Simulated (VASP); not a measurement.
# Band structure of TiP

TiP (space group P6₃/mmc, No. 194), with a = 3.604 Å and c = 12.055 Å. The bands below were computed with PBEsol in VASP (10 × 10 × 3 k-points). Dots are the computed points. Zero is the Fermi level.

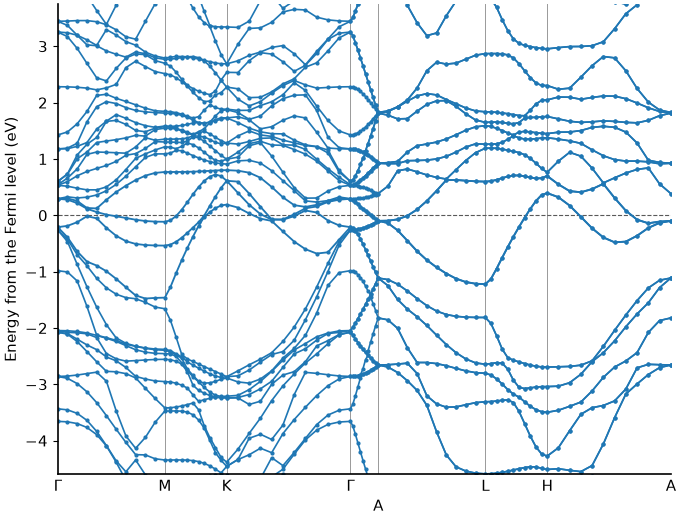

Four bands cross the Fermi level on these lines, so there is no gap. The lowest of them runs from −1.48 eV between M and Γ (about 18 % of the way from M) to 0.39 eV at H. Another, higher up, runs from −1.22 eV at L to 0.61 eV at K.

The run (VASP, SCF and bands, PBEsol, TiP, 8 atoms, k-mesh 10×10×3, cutoff 400 eV) took 61 s on 8 MPI ranks of Intel Xeon Platinum 8259CL at 2.50GHz (Skylake/Cascade Lake), shared host.
